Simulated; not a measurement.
## Charge state 0 of N_i (6-fold void) in AlN (F-43m)

One charge state (0) of a self-interstitial in AlN (F-43m), run in a cell of 54 host atoms with 1 N put in.

Method: plane-wave PAW DFT, r2SCAN; relaxation and single points of a defect supercell.

## 1. The structure

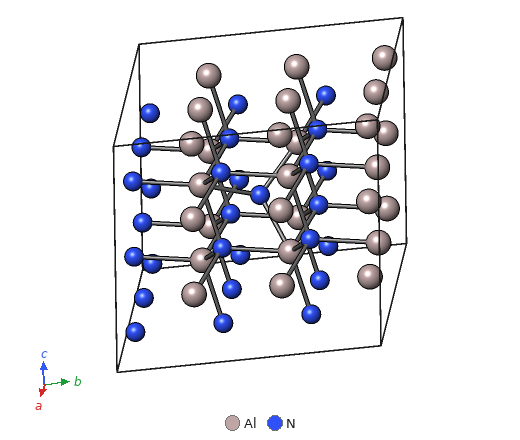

The starting structure, seen slightly off an axis (aluminium light grey, nitrogen blue). Bonds to atoms that aren't drawn are left out.

The cell holds 55 atoms: 27 Al and 28 N. Cell: a = 9.270 Å, b = 9.270 Å, c = 9.270 Å, α = 60.0°, β = 60.0°, γ = 60.0°. It derives from AlN (space group F-43m). Nearest the centre at fractional (0.875, 0.208, 0.208): N55 at 0.00 Å, N2 at 1.81 Å, N40 at 1.81 Å, N44 at 1.81 Å, Al7 at 1.81 Å, Al3 at 1.81 Å, Al45 at 1.81 Å, Al1 at 2.84 Å.

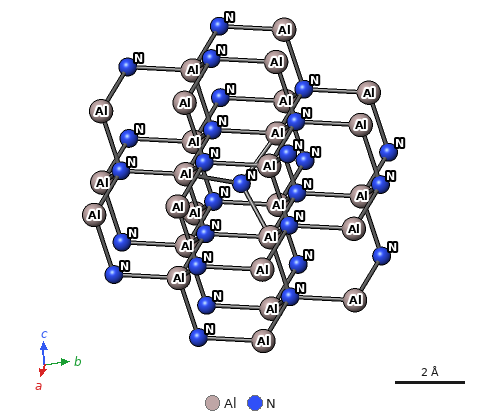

The atoms within 5 Å of the centre.

Coordinates:

```xyz
55
Lattice="0.0000 6.5546 6.5546 6.5546 0.0000 6.5546 6.5546 6.5546 0.0000" Properties=species:S:1:pos:R:3 pbc="T T T"
Al    0.0000    0.0000    0.0000
N     1.0924    1.0924    1.0924
Al    2.1849    2.1849    0.0000
N     3.2773    3.2773    1.0924
Al    4.3698    4.3698    0.0000
N     5.4622    5.4622    1.0924
Al    2.1849    0.0000    2.1849
N     3.2773    1.0924    3.2773
Al    4.3698    2.1849    2.1849
N     5.4622    3.2773    3.2773
Al    6.5546    4.3698    2.1849
N     7.6471    5.4622    3.2773
Al    4.3698    0.0000    4.3698
N     5.4622    1.0924    5.4622
Al    6.5546    2.1849    4.3698
N     7.6471    3.2773    5.4622
Al    8.7395    4.3698    4.3698
N     9.8320    5.4622    5.4622
Al    0.0000    2.1849    2.1849
N     1.0924    3.2773    3.2773
Al    2.1849    4.3698    2.1849
N     3.2773    5.4622    3.2773
Al    4.3698    6.5546    2.1849
N     5.4622    7.6471    3.2773
Al    2.1849    2.1849    4.3698
N     3.2773    3.2773    5.4622
Al    4.3698    4.3698    4.3698
N     5.4622    5.4622    5.4622
Al    6.5546    6.5546    4.3698
N     7.6471    7.6471    5.4622
Al    4.3698    2.1849    6.5546
N     5.4622    3.2773    7.6471
Al    6.5546    4.3698    6.5546
N     7.6471    5.4622    7.6471
Al    8.7395    6.5546    6.5546
N     9.8320    7.6471    7.6471
Al    0.0000    4.3698    4.3698
N     1.0924    5.4622    5.4622
Al    2.1849    6.5546    4.3698
N     3.2773    7.6471    5.4622
Al    4.3698    8.7395    4.3698
N     5.4622    9.8320    5.4622
Al    2.1849    4.3698    6.5546
N     3.2773    5.4622    7.6471
Al    4.3698    6.5546    6.5546
N     5.4622    7.6471    7.6471
Al    6.5546    8.7395    6.5546
N     7.6471    9.8320    7.6471
Al    4.3698    4.3698    8.7395
N     5.4622    5.4622    9.8320
Al    6.5546    6.5546    8.7395
N     7.6471    7.6471    9.8320
Al    8.7395    8.7395    8.7395
N     9.8320    9.8320    9.8320
N     2.7311    7.1009    7.1009
```

Screening for the image-charge correction: ε∞ = 4.64, ε0 = 8.52, computed on the host (DFPT, PBEsol, on the r2SCAN cell), and a cell off the functional's own equilibrium shifts the ionic part.

The cell's shortest repeat is 9.3 Å.

The total moment is held at 1 μB.

## 2. Relaxation, r2SCAN

Each atom starts 0.05 Å or so off its site in a random direction: a symmetric start keeps its symmetry, and would miss off-centre moves and Jahn–Teller distortions. Forces are taken at one point at (¼, ¼, ¼). The electron count is odd, so at least one spin is unpaired; this run locks the moment at 1 μB.

Contents of q0_M1.relax/input.yaml:

```yaml
crystal:
  lattice:
    - [0.0, 6.55463774, 6.55463774]
    - [6.55463774, 0.0, 6.55463774]
    - [6.55463774, 6.55463774, 0.0]
  atoms:
    - { symbol: Al, position: [0.0, 0.0, 0.0] }
    - { symbol: "N", position: [0.08333333, 0.08333333, 0.08333333] }
    - { symbol: Al, position: [0.0, 0.0, 0.33333333] }
    - { symbol: "N", position: [0.08333333, 0.08333333, 0.41666667] }
    - { symbol: Al, position: [0.0, 0.0, 0.66666667] }
    - { symbol: "N", position: [0.08333333, 0.08333333, 0.75] }
    - { symbol: Al, position: [0.0, 0.33333333, 0.0] }
    - { symbol: "N", position: [0.08333333, 0.41666667, 0.08333333] }
    - { symbol: Al, position: [0.0, 0.33333333, 0.33333333] }
    - { symbol: "N", position: [0.08333333, 0.41666667, 0.41666667] }
    - { symbol: Al, position: [0.0, 0.33333333, 0.66666667] }
    - { symbol: "N", position: [0.08333333, 0.41666667, 0.75] }
    - { symbol: Al, position: [0.0, 0.66666667, 0.0] }
    - { symbol: "N", position: [0.08333333, 0.75, 0.08333333] }
    - { symbol: Al, position: [0.0, 0.66666667, 0.33333333] }
    - { symbol: "N", position: [0.08333333, 0.75, 0.41666667] }
    - { symbol: Al, position: [0.0, 0.66666667, 0.66666667] }
    - { symbol: "N", position: [0.08333333, 0.75, 0.75] }
    - { symbol: Al, position: [0.33333333, 0.0, 0.0] }
    - { symbol: "N", position: [0.41666667, 0.08333333, 0.08333333] }
    - { symbol: Al, position: [0.33333333, 0.0, 0.33333333] }
    - { symbol: "N", position: [0.41666667, 0.08333333, 0.41666667] }
    - { symbol: Al, position: [0.33333333, 0.0, 0.66666667] }
    - { symbol: "N", position: [0.41666667, 0.08333333, 0.75] }
    - { symbol: Al, position: [0.33333333, 0.33333333, 0.0] }
    - { symbol: "N", position: [0.41666667, 0.41666667, 0.08333333] }
    - { symbol: Al, position: [0.33333333, 0.33333333, 0.33333333] }
    - { symbol: "N", position: [0.41666667, 0.41666667, 0.41666667] }
    - { symbol: Al, position: [0.33333333, 0.33333333, 0.66666667] }
    - { symbol: "N", position: [0.41666667, 0.41666667, 0.75] }
    - { symbol: Al, position: [0.33333333, 0.66666667, 0.0] }
    - { symbol: "N", position: [0.41666667, 0.75, 0.08333333] }
    - { symbol: Al, position: [0.33333333, 0.66666667, 0.33333333] }
    - { symbol: "N", position: [0.41666667, 0.75, 0.41666667] }
    - { symbol: Al, position: [0.33333333, 0.66666667, 0.66666667] }
    - { symbol: "N", position: [0.41666667, 0.75, 0.75] }
    - { symbol: Al, position: [0.66666667, 0.0, 0.0] }
    - { symbol: "N", position: [0.75, 0.08333333, 0.08333333] }
    - { symbol: Al, position: [0.66666667, 0.0, 0.33333333] }
    - { symbol: "N", position: [0.75, 0.08333333, 0.41666667] }
    - { symbol: Al, position: [0.66666667, 0.0, 0.66666667] }
    - { symbol: "N", position: [0.75, 0.08333333, 0.75] }
    - { symbol: Al, position: [0.66666667, 0.33333333, 0.0] }
    - { symbol: "N", position: [0.75, 0.41666667, 0.08333333] }
    - { symbol: Al, position: [0.66666667, 0.33333333, 0.33333333] }
    - { symbol: "N", position: [0.75, 0.41666667, 0.41666667] }
    - { symbol: Al, position: [0.66666667, 0.33333333, 0.66666667] }
    - { symbol: "N", position: [0.75, 0.41666667, 0.75] }
    - { symbol: Al, position: [0.66666667, 0.66666667, 0.0] }
    - { symbol: "N", position: [0.75, 0.75, 0.08333333] }
    - { symbol: Al, position: [0.66666667, 0.66666667, 0.33333333] }
    - { symbol: "N", position: [0.75, 0.75, 0.41666667] }
    - { symbol: Al, position: [0.66666667, 0.66666667, 0.66666667] }
    - { symbol: "N", position: [0.75, 0.75, 0.75] }
    - { symbol: "N", position: [0.875, 0.208333, 0.208333] }
  host:
    repeats: [3, 3, 3]
    atoms:
      - { symbol: Al, position: [0.0, 0.0, 0.0] }
      - { symbol: "N", position: [0.25, 0.25, 0.25] }
basis:
  ecutwfc: 500
  xc_grid: 2
hamiltonian:
  xc: r2scan
kpoints:
  mp_grid: { grid: [1, 1, 1], shift: [0.25, 0.25, 0.25] }
magnetization:
  spin_polarized: true
  initial_magnetization: 1
  spin_locking: { lock_magnetization: hard }
scf:
  occupations: { method: fixed }
  max_iter: 100
output:
  forces: true
  charged_corrections:
    epsilon: 4.64
    static_epsilon: 8.52
    defect_position: [0.875, 0.208333, 0.208333]
relax:
  f_tol: 0.02
  max_steps: 80
  random_displacement: { amplitude: 0.05, seed: 8680 }
checkpoint:
  write: "../q0_M1.relax.run"
  compress: false
  write_wavefunctions: true
  write_every: 100000
```

The run is started by

```
dft run input.yaml --threads 4 --pin off --max-ram 7536MiB --backend cpu --events-out ev --progress --plain --runs-dir out
```

Numbers of over 12 decimals in the logs are rounded to 6 here.

The log of the run:

```text
[... repeated set-up lines and file paths are left out, and long positions are rounded to six places ...]
Warning: This run holds its total moment fixed (magnetization.spin_locking.lock_magnetization: hard) and mixes its density by anderson or broyden (scf.mixing.algorithm, typed or taken by auto). [...]
Engine: dft, aarch64-unknown-linux-gnu
Pseudopotentials: kind: paw
Pseudopotential: Al, paw, valence charge 3, recommended cutoff 500 eV (meta_gga), Al.paw
Pseudopotential: N, paw, valence charge 5, recommended cutoff 500 eV (meta_gga), N.paw
Functional definition: r2SCAN
  parameter k0 = 0.174
  parameter k1 = 0.065
  parameter a1 = 4.9479
  exchange = r2scan_x(k0 = k0, k1 = k1, a1 = a1)
  correlation = r2scan_c
Crystal: 55 atoms, lattice volume = 563.217 Å³
Basis set: ecut = 500 eV, 14331 PW (Γ), exchange–correlation on 144×144×144 points (8 copies of the dense FFT grid, shifted against one another)
Bands: 166, of which v1, the nominal top of the filled ones, is band 111 counted from 1 (110 counted from 0)
Symmetry: 1 space group operations
k-points: 1
Non-local potential: Al, projectors of the file, l = 0: 2, l = 1: 2, l = 2: 1
Non-local potential: N, projectors of the file, l = 0: 2, l = 1: 2, l = 2: 1
PAW form: soft (Blöchl's): semilocal exchange-correlation on the pseudo side does not see the compensation charge
PAW frozen core: Al, regenerated for the run's functional (the file was generated under x = pbe(κ = 0.804, μ = 0.219515), c = pbe(β = 0.066725))
PAW frozen core: N, regenerated for the run's functional (the file was generated under x = pbe(κ = 0.804, μ = 0.219515), c = pbe(β = 0.066725))
PAW one-centre angular grid: Al, 302 points (default); XC on 160 Gauss nodes
PAW one-centre angular grid: N, 302 points (default); XC on 160 Gauss nodes
Initial density: superposition of atomic densities (chi_scale 0.1, normalization cell, long waves kept (reshape's long-wave potential 0.17 eV rms))
Starting moments: Σ|m| = 1 μB on 55 of 55 sites
Initial wavefunctions: pseudopotential atomic-orbital guess
Functional: x = r2scan, c = r2scan; τ floored in thin density (d = 2e-4 eV/Å³)
SCF iter   1: F=—  HF=-25466.081819 eV  |F-HF|=—  |Δ(HF+E_count)|=         —  Δρ=6.89e-2 (↑6.89e-2 ↓6.88e-2)  dr2=1.29e2  dr2_τ=3.99e0  dr2_m=3.28e-1  M=1.000 μB ∫|m|=1.010 μB  β_m=1.20  ethr=3.10e-3  ⟨swp⟩=5.0  Hψ=1064  notcnv=0  defer=106
preconditioner: auto → Resta (q_TF=auto, 2.334 Å⁻¹)  ε∞=3.3  [insulator: Δε(μ)=0.521 eV  Ē_g=15.301 eV  n_scr=112 (ndim 8)  ℏωp=23.3 eV  f_vac=0.000  ε∞_Penn≈3.3]
spin=Collinear: Resta preconditioning applied to the charge; magnetization (m = ρ↑ − ρ↓) channel mixes plain (no charge-response kernel on spin).
SCF iter   2: F=—  HF=-25441.505178 eV  |F-HF|=—  |Δ(HF+E_count)|=    2.46e1  Δρ=3.59e-2 (↑3.59e-2 ↓3.57e-2)  dr2=3.54e1  dr2_τ=3.22e-1  dr2_m=2.26e-3  M=1.000 μB ∫|m|=1.122 μB  β_m=1.20  ethr=3.10e-3  ⟨swp⟩=3.0  Hψ=584  notcnv=0  defer=107  κ⁻¹=1.0e0(r=1)
SCF iter   3: F=—  HF=-25437.459893 eV  |F-HF|=—  |Δ(HF+E_count)|=    4.05e0  Δρ=1.80e-2 (↑1.80e-2 ↓1.80e-2)  dr2=4.54e0  dr2_τ=4.94e-2  dr2_m=2.39e-3  M=1.000 μB ∫|m|=1.157 μB  β_m=1.20  ethr=3.10e-3  ⟨swp⟩=3.0  Hψ=524  notcnv=0  defer=105  κ⁻¹=6.6e-2(r=2)
SCF iter   4: F=—  HF=-25437.994551 eV  |F-HF|=—  |Δ(HF+E_count)|=   5.35e-1  Δρ=1.20e-2 (↑1.20e-2 ↓1.20e-2)  dr2=1.61e0  dr2_τ=2.45e-2  dr2_m=3.49e-4  M=1.000 μB ∫|m|=1.148 μB  β_m=1.20  ethr=2.05e-3  ⟨swp⟩=2.0  Hψ=294  notcnv=0  defer=107  κ⁻¹=6.0e-3(r=3)
SCF iter   5: F=—  HF=-25438.166378 eV  |F-HF|=—  |Δ(HF+E_count)|=   1.72e-1  Δρ=1.69e-3 (↑1.47e-3 ↓1.69e-3)  dr2=2.96e-2  dr2_τ=8.60e-4  dr2_m=1.18e-3  M=1.000 μB ∫|m|=1.134 μB  β_m=1.20  ethr=7.29e-4  ⟨swp⟩=2.0  Hψ=238  notcnv=0  defer=105  κ⁻¹=1.5e-4(r=4)
SCF iter   6: F=—  HF=-25438.171486 eV  |F-HF|=—  |Δ(HF+E_count)|=   5.11e-3  Δρ=9.08e-4 (↑9.08e-4 ↓8.91e-4)  dr2=9.47e-3  dr2_τ=1.67e-4  dr2_m=1.03e-4  M=1.000 μB ∫|m|=1.139 μB  β_m=1.20  ethr=1.34e-5  ⟨swp⟩=3.0  Hψ=459  notcnv=0  defer=107  κ⁻¹=1.3e-4(r=5)
SCF iter   7: F=—  HF=-25438.173046 eV  |F-HF|=—  |Δ(HF+E_count)|=   1.56e-3  Δρ=5.00e-4 (↑4.87e-4 ↓5.00e-4)  dr2=3.18e-3  dr2_τ=4.65e-5  dr2_m=2.34e-5  M=1.000 μB ∫|m|=1.139 μB  β_m=1.20  ethr=4.28e-6  ⟨swp⟩=2.0  Hψ=529  notcnv=0  defer=107  κ⁻¹=1.4e-5(r=6)
SCF iter   8: F=—  HF=-25438.173779 eV  |F-HF|=—  |Δ(HF+E_count)|=   7.33e-4  Δρ=1.64e-4 (↑1.64e-4 ↓1.64e-4)  dr2=4.15e-4  dr2_τ=7.83e-6  dr2_m=8.79e-6  M=1.000 μB ∫|m|=1.137 μB  β_m=1.20  ethr=1.44e-6  ⟨swp⟩=2.0  Hψ=457  notcnv=0  defer=107  κ⁻¹=4.7e-6(r=7)
SCF iter   9: F=—  HF=-25438.173970 eV  |F-HF|=—  |Δ(HF+E_count)|=   1.91e-4  Δρ=6.41e-5 (↑6.41e-5 ↓6.35e-5)  dr2=7.60e-5  dr2_τ=1.01e-6  dr2_m=5.62e-7  M=1.000 μB ∫|m|=1.137 μB  β_m=1.20  ethr=1.88e-7  ⟨swp⟩=2.0  Hψ=421  notcnv=0  defer=107  κ⁻¹=5.1e-7(r=8)
SCF iter  10: F=—  HF=-25438.173968 eV  |F-HF|=—  |Δ(HF+E_count)|=   2.71e-6  Δρ=3.45e-5 (↑3.39e-5 ↓3.45e-5)  dr2=1.77e-5  dr2_τ=3.21e-7  dr2_m=1.11e-7  M=1.000 μB ∫|m|=1.137 μB  β_m=1.20  ethr=3.44e-8  ⟨swp⟩=2.0  Hψ=453  notcnv=0  defer=107  κ⁻¹=5.0e-7(r=8)
[...]
relax step   9: F+E_penalty+E_count = -25445.10685642 eV  Δ(F+E_penalty+E_count) = -7.361e-1 eV  max|allowed force component| = 1.166e0 eV/Å  Δτ_max = 0.2000 Å  (8 SCF iters, dr2 threshold 1.00e-4 eV, accepted)
relax step  10: F+E_penalty+E_count = -25445.23463188 eV  Δ(F+E_penalty+E_count) = -1.278e-1 eV  max|allowed force component| = 3.613e-1 eV/Å  Δτ_max = 0.2000 Å  (8 SCF iters, dr2 threshold 1.00e-4 eV, accepted)
relax step  11: F+E_penalty+E_count = -25445.12479467 eV  Δ(F+E_penalty+E_count) = +1.098e-1 eV  max|allowed force component| = 9.465e-1 eV/Å  Δτ_max = 0.1613 Å  (8 SCF iters, dr2 threshold 1.25e-5 eV, rejected (line search))
relax step  12: F+E_penalty+E_count = -25445.25896127 eV  Δ(F+E_penalty+E_count) = -2.433e-2 eV  max|allowed force component| = 7.842e-2 eV/Å  Δτ_max = 0.0806 Å  (11 SCF iters, accepted)
relax step  13: F+E_penalty+E_count = -25445.24440198 eV  Δ(F+E_penalty+E_count) = +1.456e-2 eV  max|allowed force component| = 2.469e-1 eV/Å  Δτ_max = 0.1000 Å  (10 SCF iters, rejected (line search))
relax step  14: F+E_penalty+E_count = -25445.26082492 eV  Δ(F+E_penalty+E_count) = -1.864e-3 eV  max|allowed force component| = 2.467e-2 eV/Å  Δτ_max = 0.0236 Å  (10 SCF iters, accepted)
[...]
relax step  15: F+E_penalty+E_count = -25445.26097910 eV  Δ(F+E_penalty+E_count) = -1.542e-4 eV  max|allowed force component| = 1.311e-2 eV/Å  Δτ_max = 0.0050 Å  (7 SCF iters, accepted)
NSCF: frozen V_eff on 1 k-points
the band table was solved once a step of the walk had ended and its energy, with any forces and stress, was formed, with the checks that follow a solve (1964 applications of the Hamiltonian). They found nothing against the state; [...]
iter 1 solved again at ethr=1.58e-11 eV; its pass at ethr=3.10e-3 eV (dr2=3.50e-8 eV) is discarded
SCF iter   1: F=—  HF=-25445.260979 eV  |F-HF|=—  |Δ(HF+E_count)|=         —  Δρ=1.58e-6 (↑1.58e-6 ↓1.57e-6)  dr2=3.50e-8  dr2_τ=4.98e-10  dr2_m=5.66e-10  M=1.000 μB ∫|m|=1.134 μB  β_m=1.20  ethr=1.58e-11  ⟨swp⟩=1.0  Hψ=922  notcnv=0
SCF iter   2: F=-25445.260979 eV  HF=-25445.260979 eV  |F-HF|=7.41e-9  |Δ(HF+E_count)|=   7.72e-9  Δρ=1.10e-6 (↑1.10e-6 ↓1.10e-6)  dr2=1.81e-8  dr2_τ=1.89e-10  dr2_m=3.87e-11  M=1.000 μB ∫|m|=1.134 μB  ethr=1.58e-11  ⟨swp⟩=3.0  Hψ=677  notcnv=0
SCF 16 converged in 2 iterations: F = -25445.260979 eV  dr2 = 1.81e-8
NSCF: frozen V_eff on 1 k-points
the band table was solved once a step of the walk had ended and its energy, with any forces and stress, was formed, with the checks that follow a solve (1319 applications of the Hamiltonian). They found nothing against the state; [...]
SCF converged after 2 iterations
Stability not checked: this state was not tested for a lower state beside it, because the mixer in use, unlike msr1, does not test its closes by its own steps (another_mixer; see scf.mixing.algorithm and scf.lower_state_search)
Magnetization: 1.0000 μB (111.0000 up, 110.0000 down)
Absolute magnetization: 1.1376 μB (∫|ρ↑−ρ↓|, with the PAW one-centre terms)
Spin contamination: 0.0059 ħ² per cell (⟨S²⟩ above its minimum at these occupations)
Per-site moments (μB) at R_I (Å): [(7.5242067063130255e-6, 0.774580), (0.00487834, 0.764794), (-0.00220175, 0.774374), [... 52 left out ...]
Free energy (F): -25445.260979 eV
Harris-Foulkes:  -25445.260979 eV  (|F-HF|=7.41e-9)
Internal energy: -25445.260979 eV  (E = F + TS)
E sigma→0 (E₀):  -25445.260979 eV
Fermi energy:    8.236422 (↑ 8.017618, ↓ 8.236422) eV
--- Per-component energies (eV) ---
  E_band       = 336.095714
  E_kinetic    = 4494.043212
  E_local      = -6333.341589  (includes V_loc(G=0)·N_el)
  E_nonlocal   = 1515.047364
  E_hartree    = 2224.689140
  E_xc         = -2733.297651
  E_vxc        = -3307.887827  (∫ρ·V_xc dr)
  E_paw        = -16399.122676  (= ΣΔE_a)
  E_vpaw       = -658.921768  (= ΣTr[D̂ρ^β])
  E_aug_tail   = 0.000474  (compensation charges beyond the density's cutoff)
  E_vtau       = 177.777516  (kinetic-family band-sum trace: ∫τ·v_τ [+ j·A + Jᵃ·Aᵃ] dr)
  E_ewald      = -8210.828527
  E_core_change = -2.450726  (= ΣΔE_core)
  E_smearing   = -0.000000  (= −TS)
  E_closure    = 0.000000  (closes the sum)
  Σ components = -25445.260979   (vs F -25445.260979, Δ=0.00e0)
--- Forces (eV/Å), atoms counted from 1 ---
  atom   1  Al     0.00089460     0.00218562     0.00473778
  atom   2  N      0.00248974     0.00110137     0.00062929
  atom   3  Al    -0.00205661     0.00565893    -0.00148452
  [... 3 atoms left out ...]
  atom   7  Al    -0.00359026     0.00009833     0.00413870
  [... 30 atoms left out ...]
  atom  38  N     -0.00389491     0.00084755    -0.00160077
  atom  39  Al     0.00346621     0.00172895     0.00323201
  atom  40  N     -0.01387048     0.00170958     0.01209457
  [... 3 atoms left out ...]
  atom  44  N      0.00044211    -0.00047342     0.00488956
  atom  45  Al    -0.00349888     0.00251306    -0.00100011
  [... 9 atoms left out ...]
  atom  55  N      0.01215072    -0.00392552    -0.00280520
  max |Σ_I F_I| component: 5.48e-2 eV/Å
--- Band table (eV) ---
  k-point 0 ↑: bands = ["-12.6219", "-8.7431", "-8.0501", "-7.7146", [... 158 left out ...] "18.6213", "18.7486", "18.9381", "19.0135"]
  k-point 0 ↓: bands = ["-12.0571", "-8.7347", "-8.0409", "-7.6936", [... 158 left out ...] "18.6630", "18.7701", "18.9482", "19.0498"]
--- Relaxed structure (15 steps of the walk, 13 accepted, 0 SCFs on fresh bases) ---
  F+E_penalty+E_count = -25445.26097910 eV   max|allowed force component| = 1.311e-2 eV/Å
  atoms:
    - { symbol: Al, position: [0.003470, -0.001270, -0.003064] }
    - { symbol: N, position: [0.090577, 0.081014, 0.075588] }
    - { symbol: Al, position: [0.013956, -0.004975, 0.326343] }
    [... 3 atoms left out ...]
    - { symbol: Al, position: [-0.001528, 0.332118, -0.000388] }
    [... 30 atoms left out ...]
    - { symbol: N, position: [0.752070, 0.085160, 0.083531] }
    - { symbol: Al, position: [0.665388, -0.010855, 0.331799] }
    - { symbol: N, position: [0.769734, 0.008963, 0.445935] }
    [... 3 atoms left out ...]
    - { symbol: N, position: [0.748978, 0.433763, 0.066958] }
    - { symbol: Al, position: [0.650855, 0.388785, 0.310037] }
    [... 9 atoms left out ...]
    - { symbol: N, position: [0.790241, 0.170236, 0.343417] }
```

It took 4.5 min on 4 threads of Arm Neoverse V1, shared host; peak memory 1.8 GiB.

(Part 1 of 2 ends here.)

[Logs are printed without paths, hosts, clocks, repeated set-up lines and the standing remarks that a program may print on its own settings, such as how far it seeks lower states.]

[Hosts, paths, dates, database ids (printed as entryN), source tags and the programs' standing remarks are cut or masked in the printed files.]

[A defect's name tells the site on which it was built; relaxed atoms can leave that site.]

[For some hosts the program warned that the k-mesh of the response run may be too coarse for force constants and the static dielectric constant; such warnings are not shown here.]
